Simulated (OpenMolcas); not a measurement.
## Run report: Pr⁴⁺, multiconfigurational calculation

- system: Pr⁴⁺, among 6 point charges of −0.75 e at 2.71 Å, tetragonal octahedron (D4h), axial distortion 0.95, whose field is part of the energies.
- method: state-averaged CASSCF, active space 1 electron in the shell 4f, basis ANO-RCC-VDZP, DKH2 scalar Hamiltonian, spin-orbit coupling by RASSI with atomic mean-field integrals (OpenMolcas)

The input:
```
&GATEWAY
Coord
1

Pr 0.0 0.0 0.0
Basis=ANO-RCC-VDZP
Group=XYZ
NoMove
AngMom=0.0 0.0 0.0
AMFI
XField
3 Angstrom 0
2.710000 0.000000 0.000000 -0.750000
0.000000 2.710000 0.000000 -0.750000
0.000000 0.000000 2.574500 -0.750000
&SEWARD
&RASSCF
FileOrb=start.orb
Symmetry=2
Spin=2
nActEl=1 0 0
Inactive=15 12
Ras2=0 7
CIRoot=7 7 1
SDav=7
CIMx=300
Iter=120 100
PrWF=0.3
OrbListing=Nothing
MaxOrb=0
>>> COPY $Project.JobIph JOB001
&RASSI
NrOfJobIphs=1 7
1 2 3 4 5 6 7
IphNames
JOB001
EJob
SpinOrbit
DIPRint=1.0
SOCoupling=1000.0
Subsets=2
Property=9
'ANGMOM' 1 'ANGMOM' 2 'ANGMOM' 3 'MLTPL  1' 1 'MLTPL  1' 2 'MLTPL  1' 3
'AMFI' 1 'AMFI' 2 'AMFI' 3
SOProperty=3
'ANGMOM' 1 'ANGMOM' 2 'ANGMOM' 3
```

The file start.orb holds starting orbitals from an earlier step. A driver script formed the levels outside the program, from RASSI's spin-orbit matrix and the active-space energies, averaged over the components of each term or state.

Hardware: 1 CPU thread, shared host.

Log (extracts):
```
--- SEWARD ---
Basis set label: PR.ANO-RCC...7S6P4D2F1G.

      Electronic valence basis set:
      ------------------
      Associated Effective Charge  59.000000 au
      Associated Actual Charge     59.000000 au
      Nuclear Model: Point charge

      Shell  nPrim  nBasis  Cartesian Spherical Contaminant
         s      25       7        X
         p      22       6        X
         d      15       4                 X
         f      11       2                 X
         g       4       1                 X
                  Relativistic Douglas-Kroll-Hess integrals:
                    - DKH order of Hamiltonian: 2
                    - DKH order of Properties : 0
                  Atomic mean-field integrals
--- RASSCF ---
Wave function specifications:
      -----------------------------

      Number of closed shell electrons          54
      Number of electrons in active shells       1
      Max number of holes in RAS1 space          0
      Max nr of electrons in RAS3 space          0
      Number of inactive orbitals               27
      Number of active orbitals                  7
      Number of secondary orbitals              34
      Spin quantum number                      0.5
      State symmetry                             2
Orbital specifications:
      -----------------------

      Symmetry species                           1   2
                                                ag  au
      Frozen orbitals                            0   0
      Inactive orbitals                         15  12
      Active orbitals                            0   7
      RAS1 orbitals                              0   0
      RAS2 orbitals                              0   7
      RAS3 orbitals                              0   0
      Secondary orbitals                        21  13
      Deleted orbitals                           0   0
      Number of basis functions                 36  32
      Number of CSFs                             7
      Number of root(s) required                 7
      Iter CI   SX   CI       RASSCF       Energy    max ROT     max BLB   max BLB  Level Ln srch  Step   QN
          iter iter root      energy       change     param      element    value   shift minimum  type update
 Nr of preliminary CI iterations:   1
      Total energies have been shifted. Add                -9000.00 au
        1   1    7    0  -230.37402254    0.00E+00  -1.77E-01*  12  25 2 -4.53E-01*  0.00   0.00    SX    NO
        2   1    6    0  -230.66883311   -2.95E-01* -7.15E-02   13  26 1  8.93E-02*  0.06   0.00    SX    NO
        3   1    5    0  -230.67831409   -9.48E-03*  3.29E-02   12  25 2 -1.73E-02*  0.00   0.00    SX    NO
        4   1    5    0  -230.67932161   -1.01E-03*  1.49E-02   13  26 1  8.24E-03*  0.03   0.00    SX    NO
        5   1    5    0  -230.67949496   -1.73E-04* -9.32E-03   10  23 1 -3.27E-03*  0.01   0.67    QN   YES
        6   1    5    0  -230.67955074   -5.58E-05* -4.81E-03   16  22 2  4.95E-04*  0.01   0.91    QN   YES
        7   1    5    0  -230.67955195   -1.21E-06* -2.19E-03   13  26 1  6.74E-04*  0.02   0.54    LS   YES
        8   1    4    0  -230.67955506   -3.11E-06*  3.47E-04   13  26 1  1.79E-04*  0.02   1.01    QN   YES
        9   1    4    0  -230.67955521   -1.46E-07* -4.44E-05   12  16 2  5.29E-05   0.02   1.00    QN   YES
       10   1    4    0  -230.67955521   -4.10E-09  -5.15E-05   12  16 2  2.45E-05   0.02   1.59    QN   YES
      Convergence after 10 iterations
       11   1    4    0  -230.67955521   -7.75E-10  -5.15E-05   12  16 2 -8.55E-06   0.02   1.59    QN   YES
      Natural orbitals and occupation numbers for root  1
      sym 2:  -0.000000   1.000000   0.000000   0.000000   0.000000   0.000000   0.000000
      Natural orbitals and occupation numbers for root  2
      sym 2:   1.000000   0.000000   0.000000   0.000000   0.000000   0.000000   0.000000
      Natural orbitals and occupation numbers for root  3
      sym 2:   0.000000   0.000000   1.000000   0.000000  -0.000000  -0.000000  -0.000000
::    RASSCF root number  1 Total energy:  -9230.68014016
::    RASSCF root number  2 Total energy:  -9230.67980569
::    RASSCF root number  3 Total energy:  -9230.67980569
::    RASSCF root number  4 Total energy:  -9230.67972605
::    RASSCF root number  5 Total energy:  -9230.67923930
::    RASSCF root number  6 Total energy:  -9230.67923930
::    RASSCF root number  7 Total energy:  -9230.67893029
--- RASSI ---
SPIN-FREE ENERGIES:
  (Shifted by EMIN (a.u.) =      -9230.6801401617)

 SF State       Relative EMIN(au)   Rel lowest level(eV)    D:o, cm**(-1)      L_eff

     1             0.0000000000        0.0000000000              0.0000         3.0
     2             0.0003344686        0.0091013541             73.4074         3.0
     3             0.0003344686        0.0091013541             73.4074         3.0
     4             0.0004141100        0.0112685060             90.8866         3.0
     5             0.0009008645        0.0245137721            197.7169         3.0
     6             0.0009008645        0.0245137721            197.7169         3.0
     7             0.0012098719        0.0329222905            265.5362         3.0
     Dipole printing threshold changed to   1.00000000E+00
Eigenvalues of complex Hamiltonian:
   -----------------------------------
  (Shifted by EMIN (a.u.) =      -9230.6801401617)

 SO State       Relative EMIN(au)   Rel lowest level(eV)    D:o, cm**(-1)     J-value

     1            -0.0079677718        0.0000000000              0.0000         1.7
     2            -0.0079677718        0.0000000000              0.0000         1.7
     3            -0.0076409748        0.0088925996             71.7237         1.7
     4            -0.0076409748        0.0088925996             71.7237         1.7
     5            -0.0072104369        0.0206081311            166.2158         2.5
     6            -0.0072104369        0.0206081311            166.2158         2.5
     7             0.0063180875        0.3887380344           3135.3837         2.7
     8             0.0063180875        0.3887380344           3135.3837         2.7
     9             0.0065347406        0.3946334646           3182.9335         1.6
    10             0.0065347406        0.3946334646           3182.9335         1.6
    11             0.0068478981        0.4031549157           3251.6637         3.1
    12             0.0068478981        0.4031549157           3251.6637         3.1
    13             0.0072131054        0.4130927114           3331.8174         3.4
    14             0.0072131054        0.4130927114           3331.8174         3.4
Weights of the five most important spin-orbit-free states for each spin-orbit state.

 SO State  Total energy (au)           Spin-free states, spin, and weights
 -------------------------------------------------------------------------------------------------------
    1        -0.007968       1 0.5  0.3911    2 0.5  0.2700    3 0.5  0.2700    4 0.5  0.0587    5 0.5  0.0052
    2        -0.007968       1 0.5  0.3911    2 0.5  0.2700    3 0.5  0.2700    4 0.5  0.0587    5 0.5  0.0052
    3        -0.007641       4 0.5  0.3750    6 0.5  0.1715    5 0.5  0.1715    3 0.5  0.1145    2 0.5  0.1145
    4        -0.007641       4 0.5  0.3750    6 0.5  0.1715    5 0.5  0.1715    3 0.5  0.1145    2 0.5  0.1145
    5        -0.007210       7 0.5  0.4150    5 0.5  0.2454    6 0.5  0.2454    2 0.5  0.0471    3 0.5  0.0471
    6        -0.007210       7 0.5  0.4150    5 0.5  0.2454    6 0.5  0.2454    2 0.5  0.0471    3 0.5  0.0471
    7         0.006318       1 0.5  0.5386    4 0.5  0.2492    2 0.5  0.0979    3 0.5  0.0979    5 0.5  0.0082
    8         0.006318       1 0.5  0.5386    4 0.5  0.2492    2 0.5  0.0979    3 0.5  0.0979    5 0.5  0.0082
    9         0.006535       3 0.5  0.4508    2 0.5  0.4508    5 0.5  0.0368    6 0.5  0.0368    7 0.5  0.0248
   10         0.006535       3 0.5  0.4508    2 0.5  0.4508    5 0.5  0.0368    6 0.5  0.0368    7 0.5  0.0248
   11         0.006848       4 0.5  0.3172    6 0.5  0.3152    5 0.5  0.3152    3 0.5  0.0176    2 0.5  0.0176
   12         0.006848       4 0.5  0.3172    6 0.5  0.3152    5 0.5  0.3152    3 0.5  0.0176    2 0.5  0.0176
```

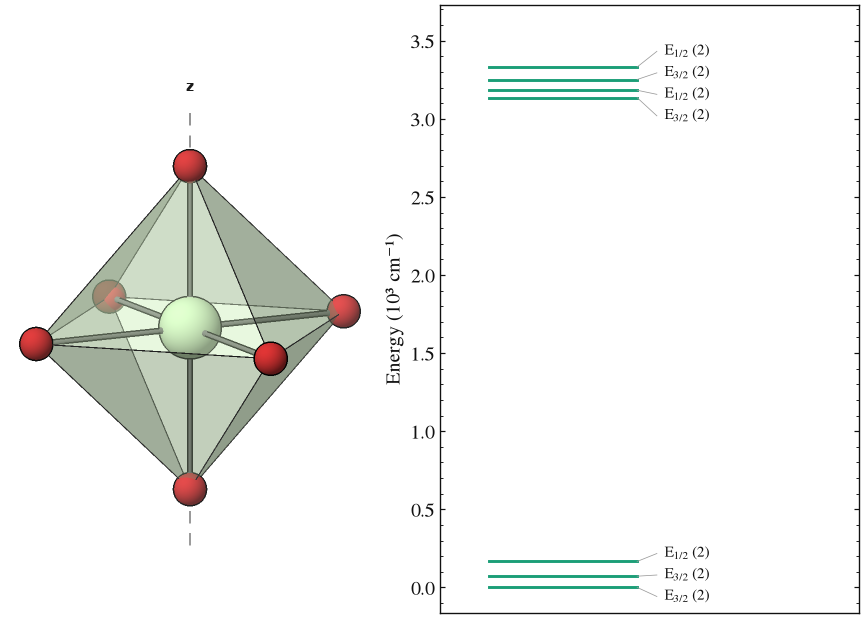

Pr⁴⁺ (4f) among 6 point charges of −0.75 e at 2.71 Å, arranged as: tetragonal octahedron (D4h), axial distortion 0.95, with its levels. Labels give the representation in O, Td, D4 or D3 as the site allows (double group for half-integer spin) where it could be assigned and, in brackets, the degeneracy; spin-free states, where drawn, share the zero of the spin-orbit levels. The ground level is E₃/₂, a Kramers doublet, 100 % from states of spin multiplicity 2, effective J = 2.50, with |mJ| = 3/2 the largest share (52 %). Its principal g values are 0.74, 1.90 and 1.90, easy-plane. The next level lies at 72 cm⁻¹ (E₃/₂). The lowest J multiplet spreads over 166 cm⁻¹.

Results in brief:

```
                                 quantity                value
                                  outcome            converged
      energy of the lowest spin-free term  −9230.68014 hartree
    energy of the lowest spin-orbit level  −9230.68811 hartree
largest spread among components of a term             0.0 cm⁻¹
                                wall time                3.1 s
```

Notes:

Limits: point charges have no covalency.
